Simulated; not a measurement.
**Run report: TaSi$_{5}$, single-point calculation**

System: TaSi$_{5}$ (P-6m2, 6 atoms in the cell).
Method: DFT, PBEsol, plane waves, PAW, Ueff = 8 eV on Ta d, no spin polarisation.

The structure was made by a generator, so it may or may not be a known phase. Figures and captions count atoms from 1; the log counts them from 0 in places.

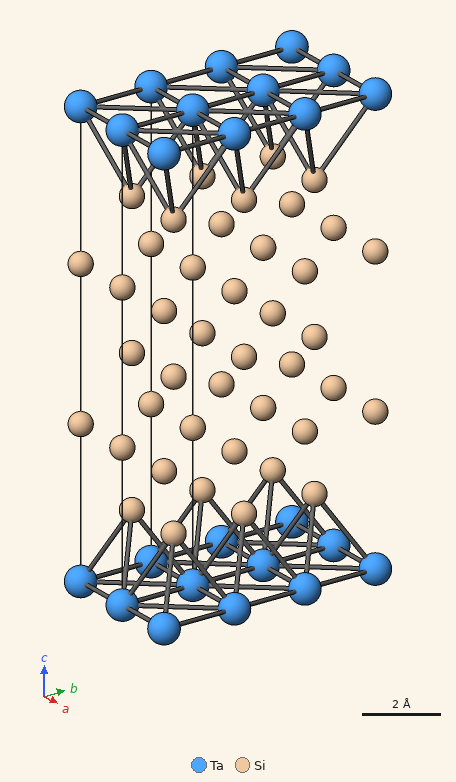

**Figure 1.** The structure as given in the input (ball-and-stick view of the cell of the calculation, repeated 2 × 3 × 1, seen slightly off an axis). An atom can appear more than once, as a periodic image.

Key numbers:

| quantity | value |
| --- | --- |
| outcome | converged |
| space group (tolerance 0.01 Å) | P-6m2 (187) |
| electrons treated | 33 |
| free energy | −12903.1505 eV |
| Fermi energy | 12.176 eV |
| gap on the k-point mesh | none (metallic) |
| pressure | −0.68 GPa |
| largest force (length of the vector) | 0.668 eV/Å |
| hardware | 1 thread of Arm Neoverse V1, 24 GiB of memory available, shared host |
| wall time | 29 s |
| peak memory | 0.51 GiB |

Notes:

Settings chosen away from the usual ones: hamiltonian.hubbard set to {"sites": [{"species": "Ta", "l": "d", "u_eff": 8.0}], "double_counting": "fll"}; hamiltonian.xc set to pbesol (from pbe); basis.ecutwfc set to 40.4 Ry (from 420). Spin–orbit coupling is left out, which matters for Ta.

Input file:
```yaml
crystal:
  lattice:
    - [2.913708047, 0.0, 0.0]
    - [-1.4568540235, 2.5233451879, 0.0]
    - [0.0, 0.0, 12.531770805]
  atoms:
    - { symbol: Ta, position: [0.0, 0.0, 0.0] }
    - { symbol: Si, position: [0.6666666667, 0.3333333333, 0.8304857522] }
    - { symbol: Si, position: [0.0, 0.0, 0.6686192146] }
    - { symbol: Si, position: [0.6666666667, 0.3333333333, 0.5] }
    - { symbol: Si, position: [0.0, 0.0, 0.3313807854] }
    - { symbol: Si, position: [0.6666666667, 0.3333333333, 0.1695142478] }
basis:
  ecutwfc: "40.4 Ry"
kpoints:
  mp_grid: { grid: [12, 12, 4] }
hamiltonian:
  xc: pbesol
  hubbard: { sites: [{ species: Ta, l: d, u_eff: 8.0 }], double_counting: fll }
scf:
  occupations: { method: gaussian, width: 0.1 }
output:
  forces: true
  eigenvalues: true
  stress: true
```

Command:
```bash
dft run input.yaml --threads 1 --pin off --max-ram 2560MiB --backend cpu --events-out ev --progress --plain --runs-dir out
```

The program's output:
```
Ta: projections on atomic orbitals take those of the free atom [Kr 4d10 4f14] 5s2 5p6 5d3 6s2, of charge +0.00 (hamiltonian.pseudopotentials.projection_atoms); the dataset's partial waves leave at most 6.0e-5 of an orbital's norm unspanned inside its sphere
Si: projections on atomic orbitals take those of the free atom [Ne] 3s2 3p2, of charge +0.00 (hamiltonian.pseudopotentials.projection_atoms); the dataset's partial waves leave at most 6.1e-8 of an orbital's norm unspanned inside its sphere
Engine: dft, aarch64-unknown-linux-gnu
Pseudopotentials: kind: paw
Pseudopotential: Ta, paw, valence charge 13, recommended cutoff 420 eV (normal), Ta.paw
Pseudopotential: Si, paw, valence charge 4, recommended cutoff 420 eV (normal), Si.paw
Functional definition: PBEsol
  exchange = pbesol_x
  correlation = pbesol_c
Crystal: 6 atoms, lattice volume = 92.137 Å³
Basis set: ecut = 549.6700021689576 eV, 2735 PW (Γ), exchange–correlation on 48×48×192 points (8 copies of the dense FFT grid, shifted against one another)
Bands: 23, of which v1, the nominal top of the filled ones, is band 17 counted from 1 (16 counted from 0)
Symmetry: 12 space group operations
Space group: P-6m2 (ITA 187), of the structure as read, at distance tolerance 4.5e-5 Å
k-points: 57 of 576 (time reversal used)
Non-local potential: Ta, projectors of the file, l = 0: 3, l = 1: 2, l = 2: 2, l = 3: 1
Non-local potential: Si, projectors of the file, l = 0: 2, l = 1: 2, l = 2: 2
PAW form: soft (Blöchl's): semilocal exchange-correlation on the pseudo side does not see the compensation charge
PAW frozen core: Ta, regenerated for the run's functional, and the local potential with it (the file was generated under x = pbe(κ = 0.804, μ = 0.2195149727645171), c = pbe(β = 0.06672455060314922))
PAW frozen core: Si, regenerated for the run's functional, and the local potential with it (the file was generated under x = pbe(κ = 0.804, μ = 0.2195149727645171), c = pbe(β = 0.06672455060314922))
PAW one-centre angular grid: Ta, 590 points (default); XC on 64 Gauss nodes
PAW one-centre angular grid: Si, 110 points (default); XC on 64 Gauss nodes
Initial density: superposition of atomic densities (chi_scale 0.1, normalization cell, long waves of neutral atoms under a Hubbard term (reshape's long-wave potential 1.47 eV rms, cloud 2.81 Å wide))
Initial wavefunctions: pseudopotential atomic-orbital guess
Functional: x = pbesol(κ = 0.804, μ = 0.12345679012345678), c = pbesol(β = 0.046)
SCF iter   1: F=—  HF=-12903.496137 eV  |F-HF|=—  |Δ(HF+E_count)|=         —  Δρ=3.96e-2  dr2=2.09e1  ethr=3.10e-3  ⟨swp⟩=6.7  Hψ=7236  notcnv=0
preconditioner: auto → none  [metal: Δε(μ)=0.036 eV  Ē_g=7.233 eV  σ=0.100 eV  W_gap=0.20  n_scr=8 (ndim 8)  ℏωp=19.3 eV  f_vac=0.000  D(μ)=1.78/eV (n_scr^D=6)  sad-step TF]
SCF iter   2: F=—  HF=-12903.418608 eV  |F-HF|=—  |Δ(HF+E_count)|=   7.75e-2  Δρ=2.69e-2  dr2=1.03e1  ethr=3.10e-3  ⟨swp⟩=2.2  Hψ=1955  notcnv=0  defer=52
SCF iter   3: F=—  HF=-12910.918738 eV  |F-HF|=—  |Δ(HF+E_count)|=    7.50e0  Δρ=9.40e-2  dr2=1.97e2  ethr=3.10e-3  ⟨swp⟩=5.4  Hψ=4873  notcnv=0  defer=98  recentre
SCF iter   4: F=—  HF=-12903.066734 eV  |F-HF|=—  |Δ(HF+E_count)|=    7.85e0  Δρ=1.04e-2  dr2=1.27e0  ethr=3.10e-3  ⟨swp⟩=4.6  Hψ=3109  notcnv=0  defer=95
SCF iter   5: F=—  HF=-12903.045197 eV  |F-HF|=—  |Δ(HF+E_count)|=   2.15e-2  Δρ=8.79e-3  dr2=4.06e-1  ethr=3.10e-3  ⟨swp⟩=2.4  Hψ=1977  notcnv=0  defer=70
SCF iter   6: F=—  HF=-12903.152126 eV  |F-HF|=—  |Δ(HF+E_count)|=   1.07e-1  Δρ=7.55e-3  dr2=1.84e-1  ethr=1.23e-3  ⟨swp⟩=2.4  Hψ=2020  notcnv=0  defer=77
SCF iter   7: F=—  HF=-12903.123170 eV  |F-HF|=—  |Δ(HF+E_count)|=   2.90e-2  Δρ=3.23e-3  dr2=4.16e-2  ethr=5.58e-4  ⟨swp⟩=1.4  Hψ=1745  notcnv=0  defer=75
SCF iter   8: F=—  HF=-12903.138305 eV  |F-HF|=—  |Δ(HF+E_count)|=   1.51e-2  Δρ=1.62e-3  dr2=5.56e-3  ethr=1.26e-4  ⟨swp⟩=1.9  Hψ=1559  notcnv=0  defer=75
SCF iter   9: F=—  HF=-12903.150216 eV  |F-HF|=—  |Δ(HF+E_count)|=   1.19e-2  Δρ=5.35e-4  dr2=1.90e-3  ethr=1.68e-5  ⟨swp⟩=2.2  Hψ=1910  notcnv=0  defer=75
SCF iter  10: F=—  HF=-12903.150529 eV  |F-HF|=—  |Δ(HF+E_count)|=   3.13e-4  Δρ=1.66e-4  dr2=5.79e-5  ethr=5.77e-6  ⟨swp⟩=1.8  Hψ=1834  notcnv=0  defer=72
SCF iter  11: F=—  HF=-12903.150520 eV  |F-HF|=—  |Δ(HF+E_count)|=   8.85e-6  Δρ=8.01e-5  dr2=7.29e-6  ethr=1.76e-7  ⟨swp⟩=2.1  Hψ=1899  notcnv=0  defer=72
SCF iter  12: F=—  HF=-12903.150521 eV  |F-HF|=—  |Δ(HF+E_count)|=   8.18e-7  Δρ=3.32e-5  dr2=5.51e-6  ethr=2.21e-8  ⟨swp⟩=2.2  Hψ=1677  notcnv=0  defer=72
SCF iter  13: F=—  HF=-12903.150522 eV  |F-HF|=—  |Δ(HF+E_count)|=   4.88e-7  Δρ=2.62e-5  dr2=6.94e-6  ethr=1.67e-8  ⟨swp⟩=1.9  Hψ=1353  notcnv=0  defer=72
SCF iter  14: F=—  HF=-12903.150522 eV  |F-HF|=—  |Δ(HF+E_count)|=   1.90e-7  Δρ=1.46e-5  dr2=9.50e-7  ethr=1.67e-8  ⟨swp⟩=1.0  Hψ=1230  notcnv=0  defer=72
SCF iter  15: F=—  HF=-12903.150522 eV  |F-HF|=—  |Δ(HF+E_count)|=   4.16e-8  Δρ=4.85e-6  dr2=1.61e-7  ethr=2.88e-9  ⟨swp⟩=1.6  Hψ=1409  notcnv=0  defer=72
SCF iter  16: F=-12903.150522 eV  HF=-12903.150522 eV  |F-HF|=1.59e-9  |Δ(HF+E_count)|=   7.97e-9  Δρ=1.07e-6  dr2=3.89e-9  ethr=3.03e-10  ⟨swp⟩=8.9  Hψ=5563  notcnv=0
SCF 1 converged in 16 iterations: F = -12903.150522 eV  dr2 = 3.89e-9
  greatest PAW one-centre occupation: 1.000 electrons in one spin orbital (limit 2), on the Ta atom at site 0 (counted from 0), in its partial waves of l = 0
```

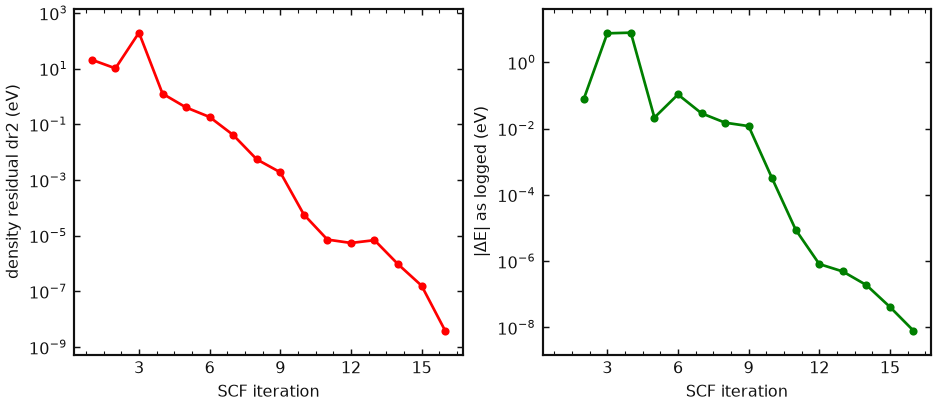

**Figure 2.** Convergence of the self-consistent field: density residual dr2 and size of the energy change against the SCF iteration. The residual comes down, with one marked jump up, by a factor of about 20, at step 3.

```
SCF converged after 16 iterations
Free energy (F): -12903.150522 eV
Harris-Foulkes:  -12903.150522 eV  (|F-HF|=1.59e-9)
Internal energy: -12903.132317 eV  (E = F + TS)
E sigma→0 (E₀):  -12903.141419 eV
Entropy (-TS):   -0.018204 eV (-3.034 meV/atom)
Fermi energy:    12.176420 eV
--- Per-component energies (eV) ---
  E_band       = -73.026619
  E_kinetic    = 571.500396
  E_local      = -2080.933643  (includes V_loc(G=0)·N_el)
  E_nonlocal   = 144.577887
  E_hartree    = 929.848176
  E_xc         = -495.006510
  E_vxc        = -443.701952  (∫ρ·V_xc dr)
  E_hubbard    = 8.761424  (on-site DFT+U / exact-exchange correction)
  E_vhub       = 0.834266  (the Hubbard potential's part of the band-sum identity)
  E_paw        = -10764.382571  (= ΣΔE_a)
  E_vpaw       = -124.996839  (= ΣTr[D̂ρ^β])
  E_aug_tail   = 0.000046  (compensation charges beyond the density's cutoff)
  E_ewald      = -1217.868972
  E_core_change = 0.371450  (= ΣΔE_core)
  E_smearing   = -0.018204  (= −TS)
  E_closure    = 0.000000  (closes the sum)
  Σ components = -12903.150522   (vs F -12903.150522, Δ=0.00e0)
--- Forces (eV/Å), atoms counted from 1 ---
  atom   1  Ta    -0.00000000    -0.00000000     0.00000000
  atom   2  Si     0.00000000     0.00000000    -0.66769184
  atom   3  Si     0.00000000    -0.00000000     0.04880980
  atom   4  Si     0.00000000     0.00000000    -0.00000000
  atom   5  Si     0.00000000    -0.00000000    -0.04880980
  atom   6  Si     0.00000000     0.00000000     0.66769184
  max |Σ_I F_I| component: 2.87e-16 eV/Å
--- Stress (GPa, compression-positive) ---
       -0.995314       0.000000       0.000000
        0.000000      -0.995314       0.000000
        0.000000       0.000000      -0.043660
  P = ⅓ Tr σ = -0.6781 GPa (-6.781 kbar)
--- Band table (eV; the first three rows and the last of 57) ---
  k-point 0: bands = ["-56.0819", "-22.7348", "-22.1251", "-22.1251", "-1.6494", "-0.9071", "-0.0296", "2.3744", "3.1091", "6.1767", "7.1033", "10.0440", "12.2568", "12.2568", "13.7622", "16.2052", "16.2052", "16.6575", "17.9453", "17.9453", "18.7194", "18.7194", "19.5184"]
  k-point 1: bands = ["-56.0820", "-22.7348", "-22.1251", "-22.1251", "-1.6054", "-1.0524", "0.2054", "1.8580", "3.7463", "5.6309", "7.3820", "10.1511", "12.2568", "12.2568", "13.5115", "16.2038", "16.2038", "16.9665", "18.0013", "18.0013", "18.5801", "18.5801", "19.6022"]
  k-point 2: bands = ["-56.0820", "-22.7348", "-22.1251", "-22.1251", "-1.5416", "-1.1913", "0.4830", "1.4514", "4.6104", "4.7860", "7.5516", "10.2718", "12.2568", "12.2568", "13.2731", "16.2024", "16.2024", "17.2856", "18.0847", "18.0847", "18.4314", "18.4314", "19.6371"]
  k-point 56: bands = ["-55.9773", "-22.8268", "-22.8106", "-22.5421", "5.2948", "5.4041", "5.6958", "5.7074", "6.6269", "6.9396", "7.4128", "7.6330", "8.0024", "8.2594", "8.3489", "9.5166", "9.7311", "11.0223", "11.4280", "12.0286", "12.1364", "12.5033", "14.8976"]
Occupation matrices written to [file]
```

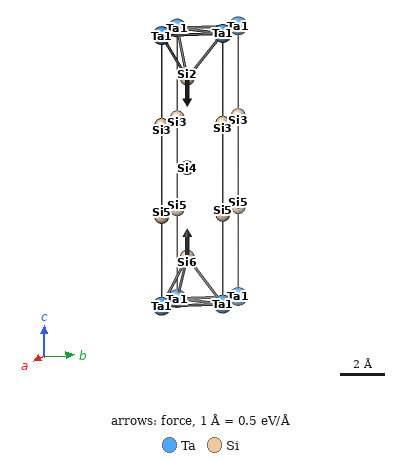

**Figure 3.** Forces on the atoms as black arrows (ball-and-stick view of the cell of the calculation, seen slightly off an axis; atoms are numbered from 1 in the order of the input). The largest act on Si2, Si6 (0.67 eV/Å). The geometry is not a stationary point of this energy.

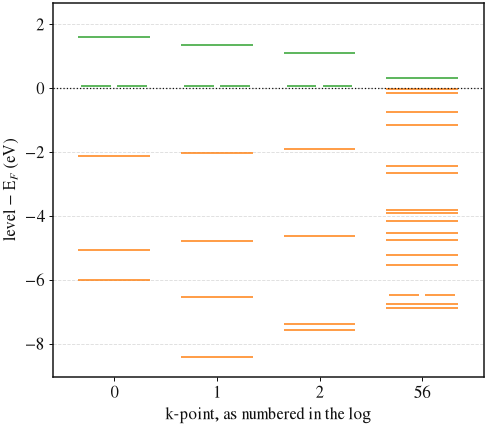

**Figure 4.** Kohn–Sham levels near the Fermi level (dotted) at the few k-points that the log prints; levels within 0.02 eV of each other stand side by side. The system is metallic on the full mesh.
